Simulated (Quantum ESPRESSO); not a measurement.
# BAs (F-43m): from the cell to the phonon bands

How does BAs (F-43m) vibrate, and is this structure a minimum?

Program: Quantum ESPRESSO 7.5. Level of theory: DFT LDA, scalar-relativistic, plane waves, GBRV ultrasoft pseudopotentials. Results are calculated unless marked as measured.

The experiments to compare with:

“Thermal expansion coefficients of high thermal conducting BAs and BP materials” (2019, arxiv:1906.04101) reports for BAs, zinc blende, by single-crystal XRD (Mo K-alpha) (CVT-grown single crystal, 100 K): lattice constant a (cubic a at 100 K) 4.7741 ± 0.0015 Å.

“Basic Physical Properties of Cubic Boron Arsenide” (2019, arxiv:1911.11281) reports for BAs, zinc blende, by UV-visible absorption (single crystal grown by chemical vapor transport, 300 K): band gap (indirect optical gap from absorption edge) 1.82 eV [room-temperature optical absorption edge, not a zero-temperature fundamental gap].

This is a report of a sequence of runs, with most program output left out.

## Step 1: The starting structure

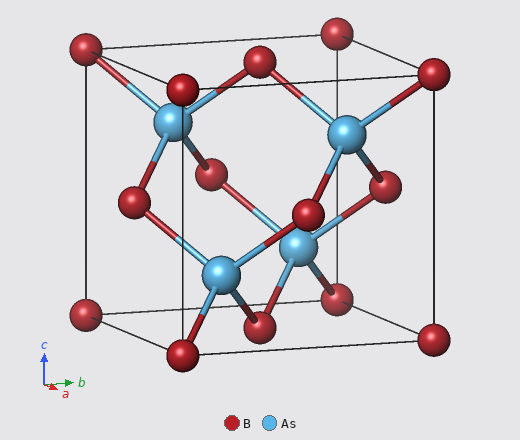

Start, viewed slightly off an axis; boron red, arsenic blue. This picture shows the conventional cell, with its axes. Bonds to atoms that aren't drawn are left out. Some periodic images of atoms are drawn too.

## Step 2: A probe with smearing

A cheap run with smearing and empty bands tells whether the crystal has a gap, which decides between fixed occupations and smearing later on.

probe.in reads:

```
 &control
    calculation='scf',
    prefix='x',
    outdir='./tmp',
    pseudo_dir='./pseudo',
    tprnfor=.true.,
    tstress=.true.,
    verbosity='high',
 /
 &system
    ibrav=0,
    nat=2,
    ntyp=2,
    ecutwfc=40.0,
    ecutrho=240.0,
    occupations='smearing',
    smearing='gaussian',
    degauss=0.01,
 /
 &electrons
    conv_thr=1.0d-07,
    mixing_beta=0.7,
    electron_maxstep=100,
 /
ATOMIC_SPECIES
 B      10.8100  B.upf
 As     74.9216  As.upf
CELL_PARAMETERS angstrom
    -2.388500000    0.000000000    2.388500000
     0.000000000    2.388500000    2.388500000
    -2.388500000    2.388500000    0.000000000
ATOMIC_POSITIONS crystal
 B      0.000000000   0.000000000   0.000000000
 As     0.250000000   0.250000000   0.250000000
K_POINTS automatic
 6 6 6 0 0 0
```

Command:

```console
$ OMP_NUM_THREADS=1 mpirun -n 2 pw.x -nk 2 -in probe.in > probe.out
```

Run time: 2.7 s. Hardware: 2 MPI ranks of Arm Neoverse N1, shared host.

This step gave:

```
volume per atom   : 13.63 Å³
pressure          : -2.549 GPa
gap on the k-mesh : 1.222 eV
```

A gap of 1.2 eV opens on this mesh, so the crystal is taken as an insulator; the start stands at -2.5 GPa.

## Step 3: Relaxation

The harmonic expansion starts where the forces on the atoms vanish, and stress shifts the frequencies, so cell and atoms are relaxed with tight thresholds.

relax.in reads:

```
 &control
    calculation='vc-relax',
    prefix='x',
    outdir='./tmp',
    pseudo_dir='./pseudo',
    tprnfor=.true.,
    tstress=.true.,
    forc_conv_thr=2.0d-05,
    etot_conv_thr=1.0d-07,
    nstep=40,
 /
 &system
    ibrav=0,
    nat=2,
    ntyp=2,
    ecutwfc=40.0,
    ecutrho=240.0,
    occupations='fixed',
    nbnd=6,
 /
 &electrons
    conv_thr=1.0d-11,
    mixing_beta=0.7,
    electron_maxstep=100,
 /
 &ions
 /
 &cell
    press_conv_thr=0.1,
 /
ATOMIC_SPECIES
 B      10.8100  B.upf
 As     74.9216  As.upf
CELL_PARAMETERS angstrom
    -2.388500000    0.000000000    2.388500000
     0.000000000    2.388500000    2.388500000
    -2.388500000    2.388500000    0.000000000
ATOMIC_POSITIONS crystal
 B      0.000000000   0.000000000   0.000000000
 As     0.250000000   0.250000000   0.250000000
K_POINTS automatic
 8 8 8 0 0 0
```

Command:

```console
$ OMP_NUM_THREADS=1 mpirun -n 2 pw.x -nk 2 -in relax.in > relax.out
```

It took 17 s on 2 MPI ranks.

The steps of the relaxation:

```tsv
step	energy less that of the first step (eV)	largest force (eV/Å)	pressure (GPa)	volume (Å³)
1	0.0000	0.0000	-2.59	27.25
2	-0.0037	0.0000	-0.73	26.89
3	-0.0040	0.0000	0.02	26.76
4	-0.0040	0.0000	0.00	26.76
5	-0.0038	0.0000	-0.01	26.76
```

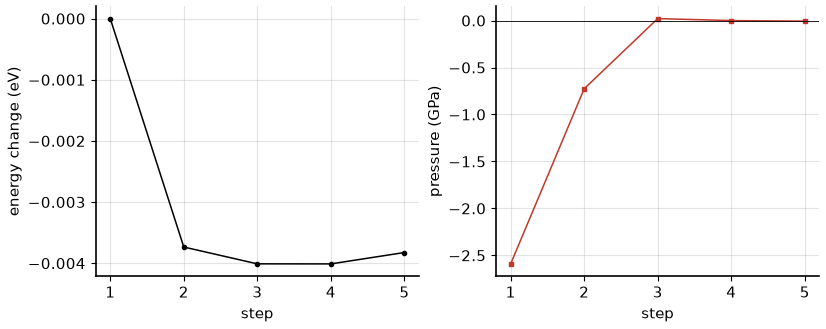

Energy and pressure along the relaxation.

```tsv
conventional cell, symmetrised	before	after	change
a (Å)	4.777	4.748	-0.6 %
b (Å)	4.777	4.748	-0.6 %
c (Å)	4.777	4.748	-0.6 %
volume (Å³/atom)	13.63	13.38	-1.8 %
```

Final coordinates:

```
B As
1.0
    -2.37405    0.00000    2.37405
     0.00000    2.37405    2.37405
    -2.37405    2.37405    0.00000
B As
1 1
Direct
  0.00000 0.00000 0.00000
  0.25000 0.25000 0.25000
```

The last row of the table of steps is pw.x's closing run on a basis chosen anew for the final cell, so its energy can jump.

Numbers from this step:

| Item | Value |
| --- | --- |
| volume per atom | 13.38 Å³ |
| pressure | -0.006000 GPa |
| gap on the k-mesh | 1.120 eV |

The volume changes by -1.8 % from the cell with which this run began.

## Step 4: Self-consistent run for the response

The response is built on this ground state, so it is converged far tighter than an energy would need. With a gap, occupations are fixed, which also allows the response to an electric field.

scf.in reads:

```
 &control
    calculation='scf',
    prefix='x',
    outdir='./tmp',
    pseudo_dir='./pseudo',
    tprnfor=.true.,
    tstress=.true.,
 /
 &system
    ibrav=0,
    nat=2,
    ntyp=2,
    ecutwfc=40.0,
    ecutrho=240.0,
    occupations='fixed',
    nbnd=6,
 /
 &electrons
    conv_thr=1.0d-12,
    mixing_beta=0.7,
    electron_maxstep=100,
 /
ATOMIC_SPECIES
 B      10.8100  B.upf
 As     74.9216  As.upf
CELL_PARAMETERS angstrom
    -2.374049389    0.000000000    2.374049389
     0.000000000    2.374049389    2.374049389
    -2.374049389    2.374049389    0.000000000
ATOMIC_POSITIONS crystal
 B      0.000000000   0.000000000   0.000000000
 As     0.250000000   0.250000000   0.250000000
K_POINTS automatic
 8 8 8 0 0 0
```

Command:

```console
$ OMP_NUM_THREADS=1 mpirun -n 2 pw.x -nk 2 -in scf.in > scf.out
```

Run time: 4.8 s. Hardware: 2 MPI ranks.

The cell stands at -0.0060 GPa, close enough for phonons.

## Step 5: Linear response on the mesh

Linear response treats each wavevector in the unit cell, with no supercell; the 4×4×4 mesh fixes the range of the force constants to be had.

ph.in reads:

```
phonons
 &inputph
    prefix='x',
    outdir='./tmp',
    fildyn='x.dyn',
    tr2_ph=1.0d-18,
    epsil=.true.,
    ldisp=.true.,
    nq1=4,
    nq2=4,
    nq3=4,
 /
```

Command:

```console
$ OMP_NUM_THREADS=1 mpirun -n 2 ph.x -nk 2 -in ph.in > ph.out
```

Wall time 20 min (2 MPI ranks); 41 min of CPU time.

Read from the output:

```
miss of the charge sum rule                                        : 0.08591 e
largest acoustic frequency at the zone centre before the sum rule  : -8.31 cm⁻¹
highest optical zone-centre mode (no LO-TO term)                   : 702.1 cm⁻¹
lowest optical zone-centre mode                                    : 702.1 cm⁻¹
mean high-frequency dielectric constant                            : 10.09
largest Born charge in size (third of the trace)                   : 0.5685 e
lowest mode on the q mesh (acoustic ones at the zone centre apart) : 111.1 cm⁻¹
```

Frequencies (cm⁻¹) at each irreducible wavevector; negative means imaginary. Frequencies by wavevector:

```tsv
q (fractions)	star	mode 1	mode 2	mode 3	mode 4	mode 5	mode 6
0 0 0	1	-8.31	-8.31	-8.31	702.1	702.1	702.1
0 0 0.25	8	111.1	111.1	222.7	685.1	685.1	709.4
0 0 -0.5	4	137.6	137.6	312.6	678.1	678.1	712.5
0 0.25 0.25	6	150	150	230.8	663.4	663.4	723
0 0.25 -0.5	24	174.9	224.7	284	644.1	652.9	719.6
0 0.25 -0.25	12	161.8	220.7	258.8	652.1	662.3	710.6
0 -0.5 -0.5	3	190.9	190.9	321.6	640.5	640.5	741.1
0.25 -0.5 -0.25	6	224	256.5	266.9	631.1	641.3	716
```

Born charge (rows field, columns displacement), before the sum rule (e), principal values of the symmetric part by kind of site:

```tsv
atom	atoms with these values	low	middle	high	mean
B1	1	-0.5685	-0.5685	-0.5685	-0.5685
As2	1	0.4826	0.4826	0.4826	0.4826
```

In full for B1:

```
-0.5685  0.0000  0.0000
 0.0000 -0.5685  0.0000
 0.0000  0.0000 -0.5685
```

High-frequency dielectric tensor:

```
10.09  0.00  0.00
 0.00 10.09  0.00
 0.00  0.00 10.09
```

The acoustic modes at Γ come out as far as 8.3 cm⁻¹ from zero, where they should vanish, a small numerical error; the Born charges miss their sum rule by 0.086 e, too much: mesh or cutoff is short for the field response.

## Step 6: Fourier transform to real space

The dynamical matrices of the mesh are Fourier-transformed to force constants in real space, after the long-range dipole part is taken out.

q2r.in reads:

```
 &input
    fildyn='x.dyn',
    zasr='simple',
    flfrc='x.fc',
 /
```

Command:

```console
$ q2r.x < q2r.in > q2r.out
```

Run time: 0.5 s. Hardware: 1 thread.

## Step 7: Interpolated phonon bands

From the force constants any wavevector is cheap; points of the mesh come back as solved, but for the sum rule and, in polar crystals, the LO-TO term at Γ; the rest is interpolation.

matdyn.in reads:

```
 &input
    asr='simple',
    flfrc='x.fc',
    flfrq='x.freq',
    flvec='x.modes',
    q_in_band_form=.true.,
    q_in_cryst_coord=.true.,
 /
8
  0.0000000   0.0000000   0.0000000  12  ! GAMMA
 -0.0000000   0.5000000   0.5000000  12  ! X
 -0.0000000   0.6250000   0.3750000   1  ! U
 -0.3750000   0.3750000  -0.0000000  12  ! K
  0.0000000   0.0000000   0.0000000  12  ! GAMMA
 -0.0000000   0.5000000  -0.0000000  12  ! L
 -0.2500000   0.5000000   0.2500000  12  ! W
 -0.0000000   0.5000000   0.5000000   1  ! X
```

Command:

```console
$ matdyn.x -in matdyn.in > matdyn.out
```

It took 0.51 s on 1 thread.

This step gave:

| Quantity | Value |
| --- | --- |
| lowest frequency on the path | 0 cm⁻¹ |

Matdyn.x, sum rule simple. Phonon branches along the path, in cm⁻¹:

```tsv
point	branch 1	branch 2	branch 3	branch 4	branch 5	branch 6
Γ	0	0	0	702	702	706
X	191	191	322	641	641	741
U	190	245	290	630	645	725
jump to K	190	245	290	630	645	725
Γ	0	0	0	702	702	706
L	138	138	313	678	678	713
W	224	257	267	631	641	716
X	191	191	322	641	641	741
```

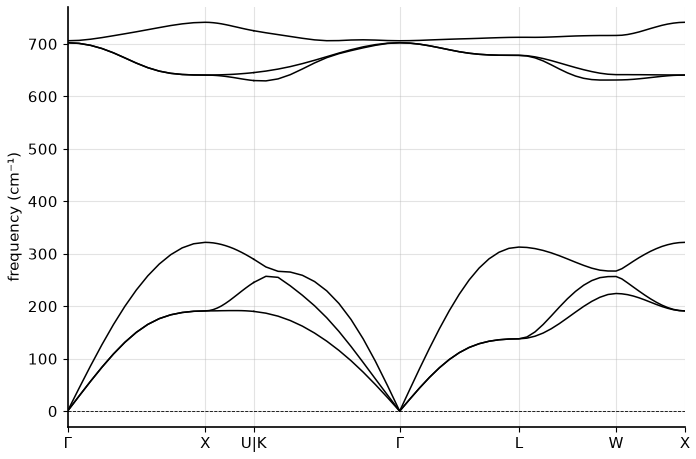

Phonon branches along the path.

All branches are real along the path.

## Step 8: Density of states

Sums over the zone need many more wavevectors than were solved, so the interpolation is sampled on a dense mesh.

matdyn.in reads:

```
 &input
    asr='simple',
    flfrc='x.fc',
    dos=.true.,
    fldos='x.dos',
    nk1=16,
    nk2=16,
    nk3=16,
    deltaE=1.0,
 /
```

Command:

```console
$ matdyn.x -in matdyn.in > matdyn.out
```

Run time: 11 s. Hardware: 1 thread.

Numbers from this step:

| Property | Result |
| --- | --- |
| share of modes beyond 3i cm⁻¹ on the dense interpolated mesh | 0 |
| zero-point energy per atom | 82.43 meV |
| heat capacity at 300 K | 16.96 J/(mol atoms K) |
| vibrational entropy at 300 K | 15.67 J/(mol atoms K) |

The phonon density of states has structure finer than the step of the table below, so its rows give means over 25 cm⁻¹, whole bins alone (the curve runs from 0 to 740 cm⁻¹). Peaks (cm⁻¹: height): total 192.0: 0.0285, 284.0: 0.0249, 644.0: 0.0515, 712.0: 0.0692; As 192.0: 0.0264, 284.0: 0.0245, 676.0: 0.00345, 712.0: 0.00335; B 644.0: 0.0485, 716.0: 0.0659.

Tetrahedra. Table of phonon density of states by wavenumber; means over each step; values in 1/cm⁻¹/cell:

```tsv
wavenumber (cm⁻¹)	total	As	B
25	7.4e-5	6.4e-5	9.3e-6
50	4.8e-4	4.2e-4	5.8e-5
75	0.00131	0.00116	1.6e-4
100	0.00282	0.00250	3.2e-4
125	0.00643	0.00576	6.7e-4
150	0.0152	0.0138	0.00146
175	0.0197	0.0180	0.00163
200	0.0213	0.0198	0.00147
225	0.0132	0.0124	7.3e-4
250	0.00994	0.00948	4.6e-4
275	0.0184	0.0180	3.8e-4
300	0.0106	0.0105	1.1e-4
325	5.2e-4	5.2e-4	2.9e-6
350	0	0	0
375	0	0	0
400	0	0	0
425	0	0	0
450	0	0	0
475	0	0	0
500	0	0	0
525	0	0	0
550	0	0	0
575	0	0	0
600	0	0	0
625	0.00804	1.8e-4	0.00786
650	0.0410	0.00258	0.0384
675	0.0281	0.00259	0.0255
700	0.0146	0.00106	0.0135
725	0.0283	0.00110	0.0272
```

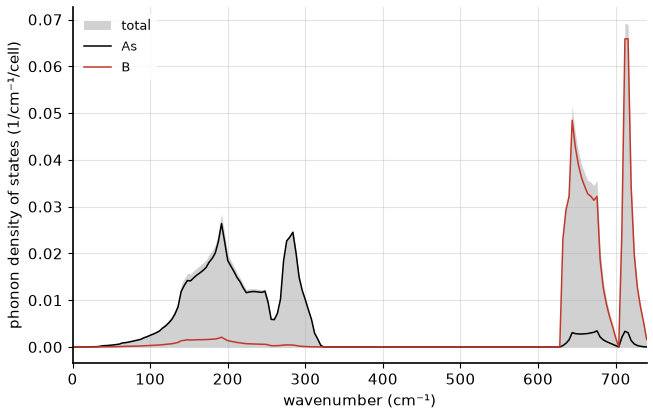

Phonon density of states, plotted against wavenumber.

Harmonic thermodynamic functions per atom, summed over the density of states scaled to three modes an atom; melting is ignored. Thermodynamic functions:

```tsv
T (K)	F_vib (meV/atom)	S (J/mol-atom/K)	C_V (J/mol-atom/K)
0	82.43	0	0
50	82.37	0.527	1.72
100	81.46	3.208	6.392
200	74.78	9.677	12.6
300	61.58	15.67	16.96
400	42.54	20.95	19.64
500	18.39	25.52	21.25
600	-10.16	29.49	22.25
700	-42.57	32.97	22.91
800	-78.38	36.06	23.35
900	-117.2	38.83	23.67
1000	-158.8	41.34	23.9
```

At 300 K the heat capacity has reached 68 % of the Dulong-Petit value.

## Step 9: Zone-centre analysis

A rigid shift of the crystal must cost nothing, but grids and finite bases break this; the acoustic sum rule is imposed before the matrix is diagonalised again. With Born charges the intensities follow, and the static dielectric tensor.

dynmat.in reads:

```
 &input
    fildyn='x.dyn1',
    asr='simple',
    fileig='dynmat.eig',
    lperm=.true.,
 /
```

Command:

```console
$ dynmat.x -in dynmat.in > dynmat.out
```

The job ended after 0.48 s (1 thread).

Numbers from this step:

```yaml
highest_optical_zone_centre_mode_no_lo_to_term: 702.2 cm⁻¹
lowest_optical_zone_centre_mode: 702.2 cm⁻¹
mean_static_dielectric_constant: 10.20
```

Unit eigenvectors of the mass-weighted matrix after the sum rule; no LO-TO term. Modes at Γ, with each element's share of the kinetic energy:

```tsv
mode	frequency (cm⁻¹)	symmetry	B %	As %
1	0.0	acoustic	13	87
2	0.0	acoustic	13	87
3	0.0	acoustic	13	87
4	702.2	T2	87	13
5	702.2	T2	87	13
6	702.2	T2	87	13
```

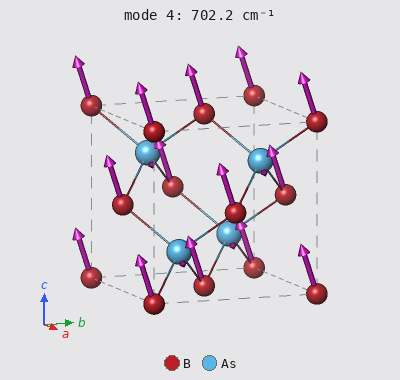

Displacement patterns of mode 4 at Γ; arrows are exaggerated. Bonds to atoms that aren't drawn are left out. Some periodic images of atoms are drawn too.

Degenerate modes summed, no LO-TO term. Lines of the infrared spectrum (strongest = 100):

```tsv
position (cm⁻¹)	lines merged	label	IR intensity, relative
702	3	T2	100
```

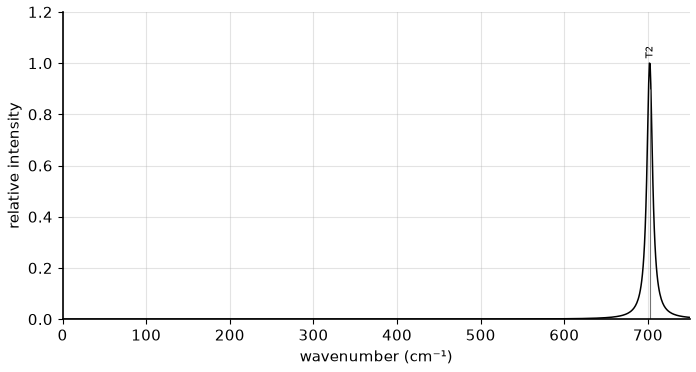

The infrared spectrum, broadened with Lorentzians of width 8 cm⁻¹; bars mark the lines.

Static dielectric tensor (ions relaxed, fixed cell):

```
10.20  0.00  0.00
 0.00 10.20  0.00
 0.00  0.00 10.20
```

The rule moves no optical mode by more than 0.1 cm⁻¹.

## Step 10: Sum rules set otherwise (asr crystal)

The rule can be imposed in more than one way; the choices should agree where the raw error is small.

dynmat.in reads:

```
 &input
    fildyn='x.dyn1',
    asr='crystal',
    fileig='dynmat.eig',
    lperm=.true.,
 /
```

Command:

```console
$ dynmat.x -in dynmat.in > dynmat.out
```

It took 0.49 s on 1 thread.

Read from the output:

| Quantity | Value |
| --- | --- |
| highest optical zone-centre mode (no LO-TO term) | 702.1 cm⁻¹ |
| lowest optical zone-centre mode | 702.1 cm⁻¹ |

Zone-centre frequencies as printed; negative means imaginary. Modes:

```tsv
mode	frequency (cm⁻¹)
1	0
2	0
3	0
4	702.1
5	702.1
6	702.1
```

Against the first rule no mode moves by more than 0.2 cm⁻¹.

## Step 11: Sum rules set otherwise (asr no)

Without the rule the raw error of the acoustic modes shows.

dynmat.in reads:

```
 &input
    fildyn='x.dyn1',
    asr='no',
    fileig='dynmat.eig',
    lperm=.true.,
 /
```

Command:

```console
$ dynmat.x -in dynmat.in > dynmat.out
```

Wall time 0.49 s (1 thread).

Read from the output:

```yaml
mean_static_dielectric_constant: 10.21
```

Zone-centre frequencies as printed; negative means imaginary. Modes:

```tsv
mode	frequency (cm⁻¹)
1	-8.31
2	-8.31
3	-8.31
4	702.1
5	702.1
6	702.1
```

Against the first rule no mode moves by more than 8.4 cm⁻¹.

## Step 12: The LO-TO splitting (1 0 0)

A longitudinal polar mode sets up a macroscopic field that stiffens it; the term hangs on the direction from which q goes to zero.

dynmat.in reads:

```
 &input
    fildyn='x.dyn1',
    asr='simple',
    fileig='dynmat.eig',
    q(1)=1.0,
    q(2)=0.0,
    q(3)=0.0,
 /
```

Command:

```console
$ dynmat.x -in dynmat.in > dynmat.out
```

It took 0.49 s on 1 thread.

Read from the output:

* highest mode moved by the LO-TO term: 706.0 cm⁻¹

Zone-centre frequencies as printed; negative means imaginary. Modes:

```tsv
mode	frequency (cm⁻¹)
1	0
2	0
3	0
4	702.2
5	702.2
6	706
```

The field moves one mode, from 702 to 706 cm⁻¹; the others stay.

## Step 13: The dispersion under another sum rule (asr no)

The sum rule corrects the force constants themselves, so it can shift branches at any wavevector, low ones most.

matdyn.in reads:

```
 &input
    asr='no',
    flfrc='x.fc',
    flfrq='x.freq',
    flvec='x.modes',
    q_in_band_form=.true.,
    q_in_cryst_coord=.true.,
 /
8
  0.0000000   0.0000000   0.0000000   8  ! GAMMA
 -0.0000000   0.5000000   0.5000000   8  ! X
 -0.0000000   0.6250000   0.3750000   1  ! U
 -0.3750000   0.3750000  -0.0000000   8  ! K
  0.0000000   0.0000000   0.0000000   8  ! GAMMA
 -0.0000000   0.5000000  -0.0000000   8  ! L
 -0.2500000   0.5000000   0.2500000   8  ! W
 -0.0000000   0.5000000   0.5000000   1  ! X
```

Command:

```console
$ matdyn.x -in matdyn.in > matdyn.out
```

It took 0.5 s on 1 thread.

This step gave:

| Property | Result |
| --- | --- |
| lowest frequency on the path | -8.31 cm⁻¹ |

Matdyn.x, sum rule no. Phonon branches along the path, in cm⁻¹:

```tsv
point	branch 1	branch 2	branch 3	branch 4	branch 5	branch 6
Γ	-8	-8	-8	702	702	706
X	191	191	322	640	640	741
U	190	245	289	630	645	725
jump to K	190	245	289	630	645	725
Γ	-8	-8	-8	702	702	706
L	138	138	313	678	678	712
W	224	256	267	631	641	716
X	191	191	322	640	640	741
```

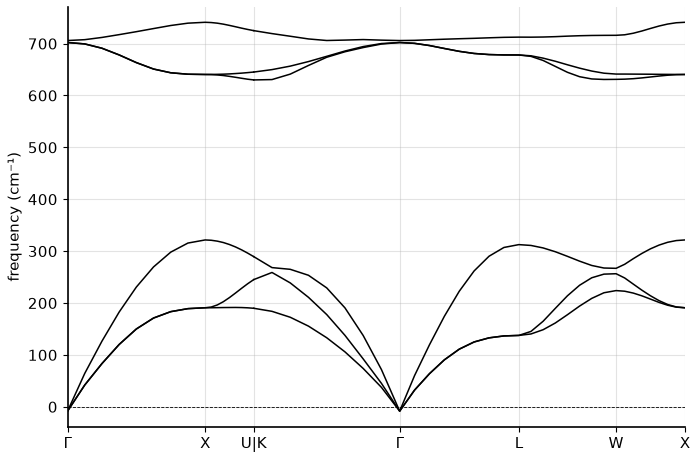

Phonon branches along the path.

At the labelled points the branches move by no more than 8.4 cm⁻¹.

## Step 14: Outcome

```yaml
space_group_after_relaxation: F-43m
volume_per_atom: 13.4 Å³
gap_on_the_k_mesh: 1.12 eV
highest_optical_zone_centre_mode_no_lo_to_term: 702.2 cm⁻¹
highest_mode_moved_by_the_lo_to_term_probably_not_converged_in_the_k_mesh: 706.0 cm⁻¹
mean_high_frequency_dielectric_constant_probably_not_converged_in_the_k_mesh: 10.1
largest_born_charge_in_size_third_of_the_trace_probably_not_converged_in_the_k_mesh: 0.569 e
mean_static_dielectric_constant_probably_not_converged_in_the_k_mesh: 10.2
q_mesh: 4×4×4
lowest_mode_on_the_q_mesh_acoustic_ones_at_the_zone_centre_apart: 111.1 cm⁻¹
zero_point_energy_per_atom: 82.4 meV
heat_capacity_at_300_k: 17.0 J/(mol atoms K)
vibrational_entropy_at_300_k: 15.7 J/(mol atoms K)
imaginary_modes_on_the_q_mesh: none
```

What this shows: BAs (F-43m) is dynamically stable on the 4×4×4 mesh; its spectrum reaches 741 cm⁻¹. At the LDA level the optical modes of BAs (F-43m) at the zone centre (no LO-TO term) lie at 702 cm⁻¹. Along the directions run, the highest mode that the macroscopic field moves lies at 706 cm⁻¹. Lattice motion raises the mean dielectric constant from 10.09 to 10.20. The Born charges miss their sum rule by 0.086 e, a sign that the k mesh or the cutoff is short for the field response. ε∞, the Born charges and what follows from them are probably not converged in the k mesh. The Lyddane-Sachs-Teller relation holds: (ωLO/ωTO)² is 1.01 and ε₀/ε∞ is 1.01. These are harmonic frequencies at zero temperature: anharmonic shifts and linewidths and thermal expansion are left out.

Comparison with the measured values:

| quantity | measured | LDA GBRV ultrasoft, Quantum ESPRESSO |
| --- | --- | --- |
| lattice constant a (Å) | 4.7741 | 4.748 (-0.5 %) |
| band gap (gap on the k-mesh) (eV) | 1.82 | 1.12 (-0.70 eV) |

Measured values from arxiv:1906.04101 (2019) and arxiv:1911.11281 (2019).

**Verdict.** The lattice constant a is off by -0.5 %: good agreement. The band gap is off by -0.70 eV. Local and semilocal functionals usually give gaps below the measured ones. The computed gap is read on a k-mesh, which can miss the band edges. An optical gap can lie under the band gap by the exciton's binding. Zero-point and thermal motion shift the measured gap. The grades are ours: good and fair within 0.7 and 1.5 % for the lattice constant a. For lattice constants the calculation has a static lattice, without zero-point motion or thermal expansion (measured at up to 100 K). Limits of convergence are named above.

[Host names and launcher messages were left out of these logs when they were recorded.]

[Logs are printed without paths, hosts, clocks, repeated set-up lines and the standing remarks that a program may print on its own settings, such as how far it seeks lower states.]

[Hosts, paths, dates, database ids (printed as entryN), source tags and the programs' standing remarks are cut or masked in the printed files.]
